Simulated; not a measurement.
# The band structure of TiO₂

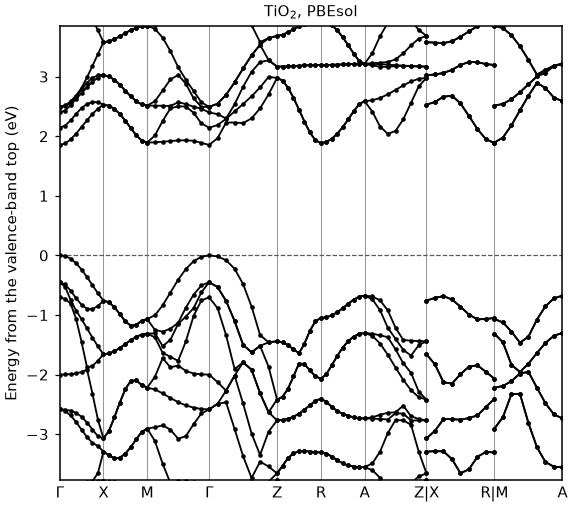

Rutile (TiO₂) (space group P4₂/mnm, No. 136), a = 4.592 Å and c = 2.957 Å. The plot shows bands computed with PBEsol (a plane-wave cutoff of 420 eV and 6 × 6 × 10 k-points). Dots are the computed points. Zero is the top of the valence band.

Both band edges lie at Γ on this path. The smallest gap on the path, 1.85 eV, is a vertical one to within 0.01 eV. PBEsol as a rule gives too small a gap, so the measured one is probably larger.

Wall times of the underlying runs (PBEsol, TiO2, 6 atoms, k-mesh 6×6×10, cutoff 420 eV), all on 4 threads of Arm Neoverse V2, shared host:

| run | dense mesh | wall time |
| --- | --- | --- |
| SCF | – | 1.9 s |
| SCF, dense-mesh levels and bands, from a saved state | 6×6×8 | 2.9 s |
